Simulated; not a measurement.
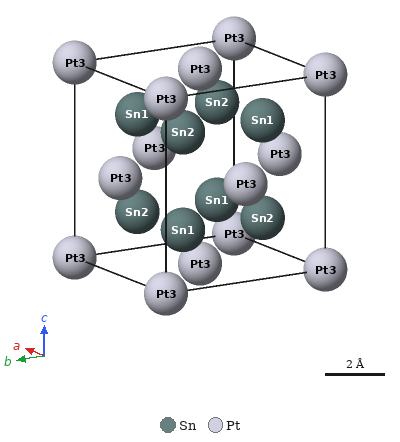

Fig. 1: The structure as given in the input (spheres-only view of the cell 4 times as large as that of the calculation, set on its symmetry axes, seen at an oblique angle; atoms are numbered from 1 in the order of the input).

**Run report: Sn2Pt, single-point calculation**

- system: Sn2Pt (3 atoms in the cell)
- method: DFT PBEsol, scalar-relativistic, plane waves, PAW, no spin polarisation

The structure derives from an entry of the Crystallography Open Database. Figures and captions count atoms from 1; the log counts them from 0 in places.

## The input
```yaml
crystal:
  lattice:
    - [0.0, 3.4641707334, 3.2275884966]
    - [2.9910062598, 0.0, 3.2275884966]
    - [2.9910062598, 3.4641707334, 0.0]
  atoms:
    - { symbol: Sn, position: [0.25, 0.25, 0.25] }
    - { symbol: Sn, position: [0.75, 0.75, 0.75] }
    - { symbol: Pt, position: [0.0, 0.0, 0.0] }
basis:
  ecutwfc: 420
kpoints:
  mp_grid: { grid: [10, 10, 10] }
hamiltonian:
  xc: pbesol
  pseudopotentials: { kind: paw }
scf:
  occupations: { method: gaussian, width: 0.15 }
output:
  forces: true
  stress: true
  eigenvalues: true
```

Hardware: 1 thread of Arm Neoverse N1, 98 GiB of memory available, shared host.

Launched with:
```bash
dft run input.yaml --threads 1 --pin off --max-ram 2048MiB --backend cpu --events-out ev --progress --plain --runs-dir out
```

## The program's output
```
Engine: dft, aarch64-unknown-linux-gnu
Pseudopotentials: kind: paw
Pseudopotential: Sn, paw, valence charge 14, recommended cutoff 420 eV (normal), Sn.paw
Pseudopotential: Pt, paw, valence charge 18, recommended cutoff 420 eV (normal), Pt.paw
Functional definition: PBEsol
  exchange = pbesol_x
  correlation = pbesol_c
Crystal: 3 atoms, lattice volume = 66.884 Å³
Basis set: ecut = 420 eV, 1301 PW (Γ), exchange–correlation on 64×60×64 points (8 copies of the dense FFT grid, shifted against one another)
Bands: 28, of which v1, the nominal top of the filled ones, is band 23 counted from 1 (22 counted from 0)
Symmetry: 8 space group operations
Space group: Fmmm (ITA 69), of the structure as read, at distance tolerance 4.1e-5 Å
k-points: 171 of 1000
Non-local potential: Sn, projectors of the file, l = 0: 2, l = 1: 2, l = 2: 2, l = 3: 2
Non-local potential: Pt, projectors of the file, l = 0: 3, l = 1: 2, l = 2: 2, l = 3: 1
PAW form: soft (Blöchl's): semilocal exchange-correlation on the pseudo side does not see the compensation charge
PAW frozen core: Sn, regenerated for the run's functional, and the local potential with it (the file was generated under x = pbe(κ = 0.804, μ = 0.2195149727645171), c = pbe(β = 0.06672455060314922))
PAW frozen core: Pt, regenerated for the run's functional, and the local potential with it (the file was generated under x = pbe(κ = 0.804, μ = 0.2195149727645171), c = pbe(β = 0.06672455060314922))
PAW one-centre angular grid: Sn, 590 points (default); XC on 64 Gauss nodes
PAW one-centre angular grid: Pt, 590 points (default); XC on 64 Gauss nodes
Initial density: superposition of atomic densities (neutral atoms: chi_scale 0, normalization atom), corrected by the library's trained network
Initial wavefunctions: pseudopotential atomic-orbital guess
Functional: x = pbesol(κ = 0.804, μ = 0.12345679012345678), c = pbesol(β = 0.046)
SCF iter   1: F=—  HF=-24284.624580 eV  |F-HF|=—  |Δ(HF+E_count)|=         —  Δρ=3.46e-3  dr2=7.65e-3  ethr=1.77e-3  ⟨swp⟩=5.9  Hψ=20039  notcnv=0
preconditioner: auto → LDOS  [metal: Δε(μ)=0.003 eV  Ē_g=17.040 eV  σ=0.150 eV  W_gap=0.01  n_scr=14 (ndim 8)  ℏωp=28.0 eV  f_vac=0.041  D(μ)=1.11/eV (n_scr^D=8)  β→1.0]
SCF iter   2: F=—  HF=-24284.623124 eV  |F-HF|=—  |Δ(HF+E_count)|=   1.46e-3  Δρ=2.44e-3  dr2=2.81e-3  ethr=1.66e-5  ⟨swp⟩=2.0  Hψ=9518  notcnv=0  defer=4
SCF iter   3: F=—  HF=-24284.621320 eV  |F-HF|=—  |Δ(HF+E_count)|=   1.80e-3  Δρ=2.60e-4  dr2=6.97e-5  ethr=6.11e-6  ⟨swp⟩=2.0  Hψ=7969  notcnv=0  defer=4
SCF iter   4: F=—  HF=-24284.621310 eV  |F-HF|=—  |Δ(HF+E_count)|=   1.01e-5  Δρ=3.97e-5  dr2=9.67e-7  ethr=1.52e-7  ⟨swp⟩=2.0  Hψ=7988  notcnv=0  defer=4
iter 5 did not close the SCF: its close was put off for the readings that it lacked (scf_convergence_deferred on its scf_iter line)
SCF iter   5: F=-24284.621310 eV  HF=-24284.621310 eV  |F-HF|=4.90e-9  |Δ(HF+E_count)|=   4.18e-9  Δρ=8.12e-6  dr2=3.41e-8  ethr=2.10e-9  ⟨swp⟩=2.0  Hψ=8476  notcnv=0  defer=4
SCF iter   6: F=-24284.621310 eV  HF=-24284.621310 eV  |F-HF|=1.52e-9  |Δ(HF+E_count)|=   2.15e-9  Δρ=1.71e-6  dr2=2.21e-9  ethr=7.42e-11  ⟨swp⟩=4.6  Hψ=22747  notcnv=0
SCF 1 converged in 6 iterations: F = -24284.621310 eV  dr2 = 2.21e-9
  greatest PAW one-centre occupation: 1.000 electrons in one spin orbital (limit 2), on the Pt atom at site 2 (counted from 0), in its partial waves of l = 0
```

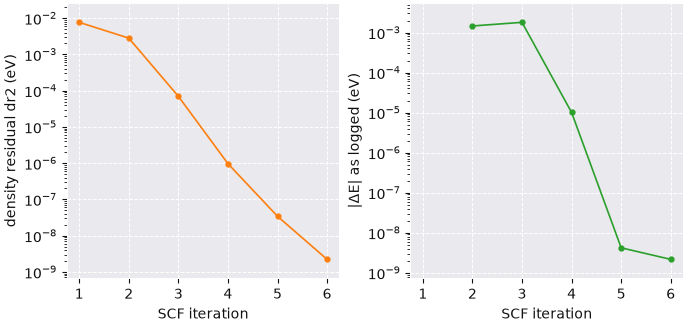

Fig. 2: Convergence of the self-consistent field: density residual dr2 and size of the energy change against the SCF iteration. The residual falls at every step.

```
SCF converged after 6 iterations
Free energy (F): -24284.621310 eV
Harris-Foulkes:  -24284.621310 eV  (|F-HF|=1.52e-9)
Internal energy: -24284.608818 eV  (E = F + TS)
E sigma→0 (E₀):  -24284.615064 eV
Entropy (-TS):   -0.012491 eV (-4.164 meV/atom)
Fermi energy:    14.230267 eV
--- Per-component energies (eV) ---
  E_band       = -377.981049
  E_kinetic    = 1016.077957
  E_local      = -3814.164078  (includes V_loc(G=0)·N_el)
  E_nonlocal   = 142.266502
  E_hartree    = 1891.186639
  E_xc         = -1019.936847
  E_vxc        = -498.021094  (∫ρ·V_xc dr)
  E_paw        = -17450.258538  (= ΣΔE_a)
  E_vpaw       = -1006.516629  (= ΣTr[D̂ρ^β])
  E_aug_tail   = 0.000184  (compensation charges beyond the density's cutoff)
  E_ewald      = -5050.637297
  E_core_change = 0.856661  (= ΣΔE_core)
  E_smearing   = -0.012491  (= −TS)
  E_closure    = 0.000000  (closes the sum)
  Σ components = -24284.621310   (vs F -24284.621310, Δ=0.00e0)
--- Forces (eV/Å), atoms counted from 1 ---
  atom   1  Sn    -0.00000000     0.00000000     0.00000000
  atom   2  Sn     0.00000000     0.00000000     0.00000000
  atom   3  Pt     0.00000000     0.00000000     0.00000000
  max |Σ_I F_I| component: 0.00e0 eV/Å
--- Stress (GPa, compression-positive) ---
        6.173636       0.000000       0.000000
        0.000000      -4.598307       0.000000
        0.000000       0.000000       0.398323
  P = ⅓ Tr σ = 0.6579 GPa (6.579 kbar)
--- Band table (eV; the first three rows and the last of 171) ---
  k-point 0: bands = ["-84.6710", "-38.9157", "-38.8637", "-38.8315", "-7.7156", "-7.5551", "-7.5318", "-7.5156", "-7.4469", "-7.3596", "-7.3356", "-7.3294", "-7.2561", "-7.1845", "2.4531", "8.8689", "9.0890", "9.2439", "10.5331", "10.8662", "11.4704", "15.4085", "15.6618", "16.6909", "16.9449", "17.6353", "17.8314", "17.9626"]
  k-point 1: bands = ["-84.6710", "-38.9158", "-38.8637", "-38.8315", "-7.7032", "-7.5499", "-7.5248", "-7.5119", "-7.4455", "-7.3612", "-7.3395", "-7.3341", "-7.2627", "-7.1984", "2.5710", "8.6078", "9.0735", "9.2478", "10.5111", "10.8378", "11.8332", "14.5763", "15.6022", "16.0699", "16.4357", "17.3504", "18.0931", "18.2884"]
  k-point 2: bands = ["-84.6710", "-38.9158", "-38.8638", "-38.8316", "-7.6673", "-7.5346", "-7.5045", "-7.5005", "-7.4410", "-7.3665", "-7.3514", "-7.3482", "-7.2818", "-7.2384", "2.9192", "7.8930", "9.2176", "9.3365", "10.4812", "10.7746", "12.1133", "13.6668", "14.9235", "15.2655", "16.0698", "17.1560", "18.4474", "18.5764"]
  k-point 170: bands = ["-84.6710", "-38.9158", "-38.8645", "-38.8317", "-7.6620", "-7.5457", "-7.4756", "-7.4653", "-7.4222", "-7.3871", "-7.3790", "-7.3552", "-7.3254", "-7.2164", "5.5749", "6.9261", "7.3840", "10.0505", "10.2826", "10.6720", "10.7206", "11.0068", "11.6178", "13.7291", "16.4127", "19.9233", "21.7870", "21.8350"]
```

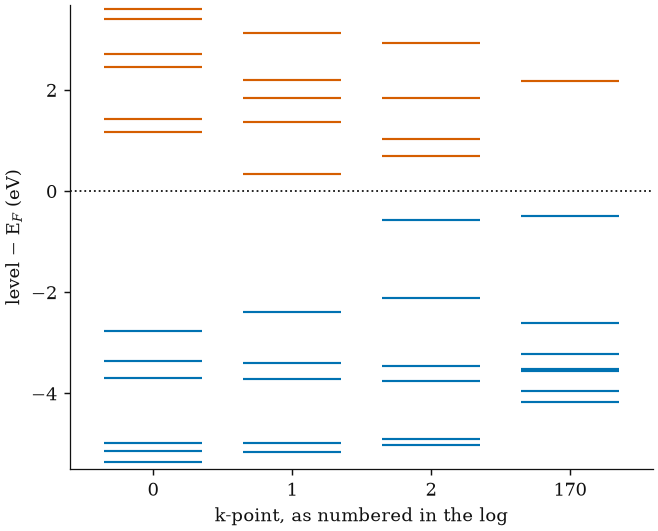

Fig. 3: Kohn–Sham levels near the Fermi level (dotted) at the few k-points that the log prints; levels within 0.02 eV of each other stand side by side. The system is metallic on the full mesh.

## Results in brief

| quantity | value |
| --- | --- |
| outcome | converged |
| space group (tolerance 0.01 Å) | Fmmm (69) |
| electrons treated | 46 |
| free energy | −24284.6213 eV |
| Fermi energy | 14.230 eV |
| gap on the k-point mesh | none (metallic) |
| pressure | 0.66 GPa |
| largest force (length of the vector) | under 0.001 eV/Å |
| wall time | 29 s |
| peak memory | 0.5 GiB |

## Notes

Spin–orbit coupling is left out, which matters for Pt.
